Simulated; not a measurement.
# Run report: CaLa, single-point calculation

- system: CaLa (2 atoms in the cell)
- method: DFT, PBEsol, plane waves, PAW, Ueff = 8 eV on La f, no spin polarisation

The structure derives from a Materials Project entry. Figures and captions count atoms from 1; the log counts them from 0 in places.

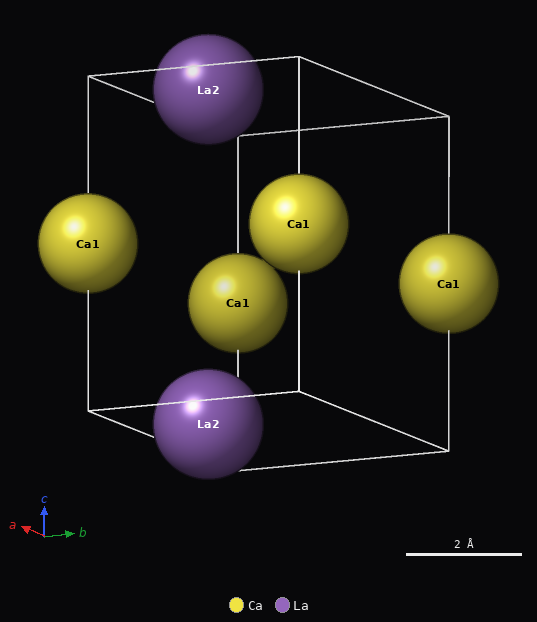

**Figure 1.** The input geometry (spheres-only view of the cell of the calculation, seen at an oblique angle; atoms are numbered from 1 in the order of the input). An atom can appear more than once, as a periodic image.

## Input
```yaml
crystal:
  lattice:
    - [3.77695903561, 0.0, 0.0]
    - [-1.888479517805, 3.270942473891, 0.0]
    - [0.0, 0.0, 6.2999628378]
  atoms:
    - { symbol: Ca, position: [-2.775557561563e-17, 0.0, 0.5] }
    - { symbol: La, position: [0.6666666666667, 0.3333333333333, 0.0] }
basis:
  ecutwfc: 420
  ecutrho_ratio: 4
kpoints:
  mp_grid: { grid: [10, 10, 6] }
hamiltonian:
  xc: pbesol
  hubbard: { sites: [{ species: La, l: f, u_eff: 8.0 }], double_counting: amf }
scf:
  occupations: { method: tetrahedron_uncorrected }
output:
  forces: true
  stress: true
```

Machine: 4 threads of Arm Neoverse V1, 112 GiB of memory available, shared host.

Launch command:
```bash
dft run input.yaml --threads 4 --pin off --max-ram 9216MiB --backend cpu --events-out ev --progress --plain --runs-dir out
```

## The program's output
```
Ca: projections on atomic orbitals take those of the free atom [Ne] 3s2 3p6 4s2, of charge +0.00 (hamiltonian.pseudopotentials.projection_atoms); the dataset's partial waves leave at most 2.9e-7 of an orbital's norm unspanned inside its sphere
La: projections on atomic orbitals take those of the free atom [Kr 4d10] 4f0 5s2 5p6 5d1 6s2, of charge +0.00 (hamiltonian.pseudopotentials.projection_atoms); the dataset's partial waves leave at most 1.9e-5 of an orbital's norm unspanned inside its sphere
Engine: dft, aarch64-unknown-linux-gnu
Pseudopotentials: kind: paw
Pseudopotential: Ca, paw, valence charge 10, recommended cutoff 420 eV (normal), Ca.paw
Pseudopotential: La, paw, valence charge 11, recommended cutoff 420 eV (normal), La.paw
Functional definition: PBEsol
  exchange = pbesol_x
  correlation = pbesol_c
Crystal: 2 atoms, lattice volume = 77.831 Å³
Basis set: ecut = 420 eV, 1521 PW (Γ), exchange–correlation on 54×54×90 points (8 copies of the dense FFT grid, shifted against one another)
Bands: 15, of which v1, the nominal top of the filled ones, is band 11 counted from 1 (10 counted from 0)
Symmetry: 12 space group operations
Space group: P-6m2 (ITA 187), of the structure as read, at distance tolerance 4.3e-5 Å
k-points: 56 of 600 (time reversal used)
Non-local potential: Ca, projectors of the file, l = 0: 3, l = 1: 2, l = 2: 2
Non-local potential: La, projectors of the file, l = 0: 3, l = 1: 2, l = 2: 2, l = 3: 3
PAW form: soft (Blöchl's): semilocal exchange-correlation on the pseudo side does not see the compensation charge
PAW frozen core: Ca, regenerated for the run's functional, and the local potential with it (the file was generated under x = pbe(κ = 0.804, μ = 0.2195149727645171), c = pbe(β = 0.06672455060314922))
PAW frozen core: La, regenerated for the run's functional, and the local potential with it (the file was generated under x = pbe(κ = 0.804, μ = 0.2195149727645171), c = pbe(β = 0.06672455060314922))
PAW one-centre angular grid: Ca, 110 points (default); XC on 64 Gauss nodes
PAW one-centre angular grid: La, 590 points (default); XC on 64 Gauss nodes
Initial density: superposition of atomic densities (chi_scale 0.1, normalization cell, long waves of neutral atoms under a Hubbard term (reshape's long-wave potential 0.00 eV rms, cloud 3.83 Å wide))
Initial wavefunctions: pseudopotential atomic-orbital guess
Functional: x = pbesol(κ = 0.804, μ = 0.12345679012345678), c = pbesol(β = 0.046)
SCF iter   1: F=—  HF=-7954.962312 eV  |F-HF|=—  |Δ(HF+E_count)|=         —  Δρ=1.73e-2  dr2=6.87e-1  ethr=3.10e-3  ⟨swp⟩=6.2  Hψ=5025  notcnv=0
preconditioner: auto → Kerker (q_TF=auto, 2.193 Å⁻¹)  [metal: no gap  n_scr=22 (ndim 8)  ℏωp=9.4 eV  f_vac=0.000]
SCF iter   2: F=—  HF=-7954.862160 eV  |F-HF|=—  |Δ(HF+E_count)|=   1.00e-1  Δρ=9.72e-3  dr2=2.32e-1  ethr=3.10e-3  ⟨swp⟩=2.5  Hψ=1535  notcnv=0  defer=9
SCF iter   3: F=—  HF=-7954.810681 eV  |F-HF|=—  |Δ(HF+E_count)|=   5.15e-2  Δρ=1.78e-3  dr2=5.68e-3  ethr=1.10e-3  ⟨swp⟩=5.2  Hψ=1842  notcnv=0  defer=12
SCF iter   4: F=—  HF=-7954.810785 eV  |F-HF|=—  |Δ(HF+E_count)|=   1.04e-4  Δρ=5.26e-4  dr2=5.62e-4  ethr=2.70e-5  ⟨swp⟩=4.6  Hψ=1808  notcnv=0  defer=14
SCF iter   5: F=—  HF=-7954.810697 eV  |F-HF|=—  |Δ(HF+E_count)|=   8.84e-5  Δρ=2.04e-4  dr2=5.33e-5  ethr=2.68e-6  ⟨swp⟩=4.1  Hψ=1829  notcnv=0  defer=15
SCF iter   6: F=—  HF=-7954.810697 eV  |F-HF|=—  |Δ(HF+E_count)|=   1.64e-7  Δρ=3.80e-5  dr2=1.79e-6  ethr=2.54e-7  ⟨swp⟩=4.9  Hψ=1882  notcnv=0  defer=11
SCF iter   7: F=—  HF=-7954.810696 eV  |F-HF|=—  |Δ(HF+E_count)|=   2.07e-7  Δρ=1.21e-5  dr2=2.05e-7  ethr=8.52e-9  ⟨swp⟩=5.2  Hψ=1718  notcnv=0  defer=14
SCF iter   8: F=-7954.810696 eV  HF=-7954.810696 eV  |F-HF|=3.98e-9  |Δ(HF+E_count)|=   2.69e-9  Δρ=2.31e-6  dr2=8.54e-9  ethr=4.76e-10  ⟨swp⟩=5.0  Hψ=3176  notcnv=0
SCF 1 converged in 8 iterations: F = -7954.810696 eV  dr2 = 8.54e-9
  greatest PAW one-centre occupation: 0.996 electrons in one spin orbital (limit 2), on the Ca atom at site 0 (counted from 0), in its partial waves of l = 0
SCF converged after 8 iterations
Free energy (F): -7954.810696 eV
Harris-Foulkes:  -7954.810696 eV  (|F-HF|=3.98e-9)
Internal energy: -7954.810696 eV  (E = F + TS)
E sigma→0 (E₀):  -7954.810696 eV
Fermi energy:    7.870261 eV
--- Per-component energies (eV) ---
  E_band       = -223.197112
  E_kinetic    = 468.022249
  E_local      = -1177.667282  (includes V_loc(G=0)·N_el)
  E_nonlocal   = 160.661838
  E_hartree    = 384.775802
  E_xc         = -272.159710
  E_vxc        = -314.864598  (∫ρ·V_xc dr)
  E_hubbard    = -0.000779  (on-site DFT+U / exact-exchange correction)
  E_vhub       = -0.001558  (the Hubbard potential's part of the band-sum identity)
  E_paw        = -6164.643186  (= ΣΔE_a)
  E_vpaw       = -128.898567  (= ΣTr[D̂ρ^β])
  E_aug_tail   = -0.000006  (compensation charges beyond the density's cutoff)
  E_ewald      = -1354.087925
  E_core_change = 0.288304  (= ΣΔE_core)
  E_smearing   = -0.000000  (= −TS)
  E_closure    = 0.000000  (closes the sum)
  Σ components = -7954.810696   (vs F -7954.810696, Δ=0.00e0)
DFT+U double counting: amf (around mean field; hamiltonian.hubbard.double_counting)
--- Forces (eV/Å), atoms counted from 1 ---
  atom   1  Ca    -0.00000000     0.00000000     0.00000000
  atom   2  La    -0.00000000     0.00000000     0.00000000
  max |Σ_I F_I| component: 9.71e-17 eV/Å
--- Stress (GPa, compression-positive) ---
       -1.361445      -0.000000       0.000000
       -0.000000      -1.361445      -0.000000
        0.000000      -0.000000      -0.996940
  P = ⅓ Tr σ = -1.2399 GPa (-12.399 kbar)
--- Band table (eV; the first three rows and the last of 56) ---
  k-point 0: bands = ["-33.5351", "-25.1294", "-14.6257", "-14.5503", "-14.5503", "-8.8374", "-8.2515", "-8.2515", "4.0901", "6.4361", "8.6411", "8.9387", "9.4156", "9.4156", "9.4755"]
  k-point 1: bands = ["-33.5351", "-25.1295", "-14.6242", "-14.5503", "-14.5503", "-8.8430", "-8.2516", "-8.2516", "4.2471", "6.3357", "8.4769", "8.9418", "9.2581", "9.4162", "9.4162"]
  k-point 2: bands = ["-33.5351", "-25.1297", "-14.6211", "-14.5502", "-14.5502", "-8.8543", "-8.2517", "-8.2517", "4.6875", "5.9630", "8.1921", "8.9447", "9.0462", "9.4188", "9.4188"]
  k-point 55: bands = ["-33.5184", "-25.0010", "-14.6738", "-14.6435", "-14.5966", "-9.0219", "-8.8404", "-8.6652", "7.0344", "7.6899", "8.1139", "8.3630", "8.5475", "8.8330", "9.1775"]
Occupation matrices written to [file]
```

## Key numbers

```json
{"quantity": "outcome", "value": "converged"}
{"quantity": "space group (tolerance 0.01 Å)", "value": "P-6m2 (187)"}
{"quantity": "electrons treated", "value": "21"}
{"quantity": "free energy", "value": "−7954.8107 eV"}
{"quantity": "Fermi energy", "value": "7.870 eV"}
{"quantity": "pressure", "value": "−1.24 GPa"}
{"quantity": "largest force (length of the vector)", "value": "under 0.001 eV/Å"}
{"quantity": "wall time", "value": "4.3 s (CPU time 14 s)"}
{"quantity": "peak memory", "value": "0.44 GiB"}
```

Settings chosen away from the usual ones: scf.occupations.width = null, scf.occupations.method = "tetrahedron_uncorrected", hamiltonian.hubbard = {"sites": [{"species": "La", "l": "f", "u_eff": 8.0}], "double_counting": "amf"}.
